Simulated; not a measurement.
Ta: single-point calculation

Ta (Fm-3m, 1 atom in the cell), computed with DFT LDA, scalar-relativistic, plane waves, PAW, no spin polarisation.

The structure derives from an entry of the Crystallography Open Database. Figures and captions count atoms from 1; the log counts them from 0 in places.

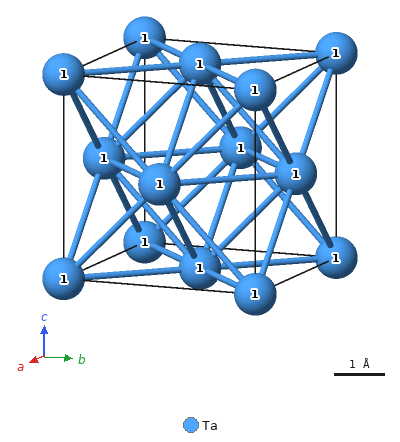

Figure 1. The structure as given in the input (ball-and-stick view of the cell 4 times as large as that of the calculation, set on its symmetry axes, seen slightly off an axis; atoms are numbered from 1 in the order of the input). Near neighbours in the crystal (not all of them lie inside the picture): Ta has 12 Ta at 2.98 Å.

Input file
```yaml
crystal:
  lattice:
    - [0.0, 2.11, 2.11]
    - [2.11, 0.0, 2.11]
    - [2.11, 2.11, 0.0]
  atoms:
    - { symbol: Ta, position: [0.0, 0.0, 0.0] }
basis:
  ecutwfc: 420
kpoints:
  mp_grid: { grid: [8, 8, 8] }
hamiltonian:
  xc: lda
scf:
  occupations: { method: gaussian, width: 0.1 }
output:
  forces: true
  stress: true
  eigenvalues: true
```

Launched with:
```bash
dft run input.yaml --threads 1 --pin off --max-ram 3072MiB --backend cpu --events-out ev --progress --plain --runs-dir out
```

The program's output
```
Engine: dft, aarch64-unknown-linux-gnu
Pseudopotentials: kind: paw
Pseudopotential: Ta, paw, valence charge 13, recommended cutoff 420 eV (normal), Ta.paw
Functional definition: SPW92
  exchange = slater_x
  correlation = pw_c
Crystal: 1 atoms, lattice volume = 18.788 Å³
Basis set: ecut = 420 eV, 339 PW (Γ)
Bands: 11, of which v1, the nominal top of the filled ones, is band 7 counted from 1 (6 counted from 0)
Symmetry: 48 space group operations
Space group: Fm-3m (ITA 225), of the structure as read, at distance tolerance 2.7e-5 Å
k-points: 29 of 512
Non-local potential: Ta, projectors of the file, l = 0: 3, l = 1: 2, l = 2: 2, l = 3: 1
PAW form: soft (Blöchl's): semilocal exchange-correlation on the pseudo side does not see the compensation charge
PAW frozen core: Ta, regenerated for the run's functional, and the local potential with it (the file was generated under x = pbe(κ = 0.804, μ = 0.2195149727645171), c = pbe(β = 0.06672455060314922))
PAW one-centre angular grid: Ta, 590 points (default); XC on 64 Gauss nodes
Initial density: superposition of atomic densities (neutral atoms: chi_scale 0, normalization atom), corrected by the library's trained network
Initial wavefunctions: pseudopotential atomic-orbital guess
Functional: x = slater, c = lda
SCF iter   1: F=—  HF=-9682.270083 eV  |F-HF|=—  |Δ(HF+E_count)|=         —  Δρ=3.80e-3  dr2=1.49e-3  ethr=1.77e-3  ⟨swp⟩=5.3  Hψ=1801  notcnv=0
preconditioner: auto → none  [metal: Δε(μ)=0.055 eV  Ē_g=7.762 eV  σ=0.100 eV  W_gap=0.30  n_scr=0 (ndim 8)  ℏωp=19.2 eV  f_vac=0.000  D(μ)=2.28/eV (n_scr^D=26)]
SCF iter   2: F=—  HF=-9682.269681 eV  |F-HF|=—  |Δ(HF+E_count)|=   4.02e-4  Δρ=1.85e-3  dr2=2.38e-4  ethr=1.15e-5  ⟨swp⟩=1.8  Hψ=598  notcnv=0
SCF iter   3: F=—  HF=-9682.269716 eV  |F-HF|=—  |Δ(HF+E_count)|=   3.52e-5  Δρ=2.63e-4  dr2=4.46e-6  ethr=1.83e-6  ⟨swp⟩=1.5  Hψ=322  notcnv=0
SCF iter   4: F=—  HF=-9682.269717 eV  |F-HF|=—  |Δ(HF+E_count)|=   6.37e-7  Δρ=4.42e-5  dr2=1.16e-7  ethr=3.43e-8  ⟨swp⟩=2.2  Hψ=361  notcnv=0
iter 5 did not close the SCF: its close was put off for the readings that it lacked (scf_convergence_deferred on its scf_iter line)
SCF iter   5: F=-9682.269717 eV  HF=-9682.269717 eV  |F-HF|=2.47e-9  |Δ(HF+E_count)|=   4.28e-8  Δρ=4.70e-6  dr2=3.32e-9  ethr=8.92e-10  ⟨swp⟩=2.2  Hψ=489  notcnv=0
SCF iter   6: F=-9682.269717 eV  HF=-9682.269717 eV  |F-HF|=3.82e-11  |Δ(HF+E_count)|=   1.60e-9  Δρ=9.23e-7  dr2=1.08e-10  ethr=2.55e-11  ⟨swp⟩=3.1  Hψ=1174  notcnv=0
SCF 1 converged in 6 iterations: F = -9682.269717 eV  dr2 = 1.08e-10
  greatest PAW one-centre occupation: 1.000 electrons in one spin orbital (limit 2), on the Ta atom at site 0 (counted from 0), in its partial waves of l = 0
SCF converged after 6 iterations
Free energy (F): -9682.269717 eV
Harris-Foulkes:  -9682.269717 eV  (|F-HF|=3.82e-11)
Internal energy: -9682.258318 eV  (E = F + TS)
E sigma→0 (E₀):  -9682.264017 eV
Entropy (-TS):   -0.011400 eV (-11.400 meV/atom)
Fermi energy:    17.744027 eV
--- Per-component energies (eV) ---
  E_band       = -119.513214
  E_kinetic    = 364.872034
  E_local      = -577.564434  (includes V_loc(G=0)·N_el)
  E_nonlocal   = 19.793848
  E_hartree    = 197.082785
  E_xc         = -216.244789
  E_vxc        = -203.313816  (∫ρ·V_xc dr)
  E_paw        = -8148.484592  (= ΣΔE_a)
  E_vpaw       = -117.466579  (= ΣTr[D̂ρ^β])
  E_aug_tail   = 0.000160  (compensation charges beyond the density's cutoff)
  E_ewald      = -1321.972233
  E_core_change = 0.258903  (= ΣΔE_core)
  E_smearing   = -0.011400  (= −TS)
  E_closure    = 0.000000  (closes the sum)
  Σ components = -9682.269717   (vs F -9682.269717, Δ=0.00e0)
--- Forces (eV/Å), atoms counted from 1 ---
  atom   1  Ta     0.00000000    -0.00000000    -0.00000000
  max |Σ_I F_I| component: 1.23e-31 eV/Å
--- Stress (GPa, compression-positive) ---
       -9.477367       0.000000      -0.000000
        0.000000      -9.477367       0.000000
        0.000000      -0.000000      -9.477367
  P = ⅓ Tr σ = -9.4774 GPa (-94.774 kbar)
--- Band table (eV; the first three rows and the last of 29) ---
  k-point 0: bands = ["-49.7933", "-15.7867", "-15.7867", "-15.7867", "9.7098", "18.1781", "18.1781", "18.1781", "21.1246", "21.1246", "30.0615"]
  k-point 1: bands = ["-49.7804", "-15.9454", "-15.8070", "-15.8070", "10.3168", "17.7141", "18.4390", "18.4390", "20.9034", "20.9034", "31.1958"]
  k-point 2: bands = ["-49.7492", "-16.3149", "-15.8555", "-15.8555", "11.7885", "17.0911", "18.5747", "18.5747", "21.1926", "21.1926", "30.1605"]
  k-point 28: bands = ["-49.6754", "-16.4562", "-16.4562", "-16.1705", "15.0320", "16.6384", "16.6384", "19.6898", "24.1970", "27.4232", "28.0611"]
```

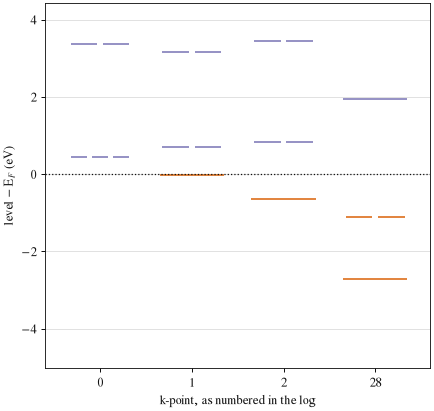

Figure 2. Kohn–Sham levels near the Fermi level (dotted) at the few k-points that the log prints; levels within 0.02 eV of each other stand side by side. The system is metallic on the full mesh.

Key numbers

```csv
quantity,value
outcome,converged
space group (tolerance 0.01 Å),Fm-3m (225)
electrons treated,13
free energy,−9682.2697 eV
Fermi energy,17.744 eV
gap on the k-point mesh,none (metallic)
pressure,−9.48 GPa
largest force (length of the vector),under 0.001 eV/Å
hardware,"1 thread of Arm Neoverse V1, 24 GiB of memory available, shared host"
wall time,1.2 s
peak memory,0.24 GiB
```

Notes

Spin–orbit coupling is left out, which matters for Ta. The cell is under a tension of 9.5 GPa at this level, so it is not at its equilibrium volume.
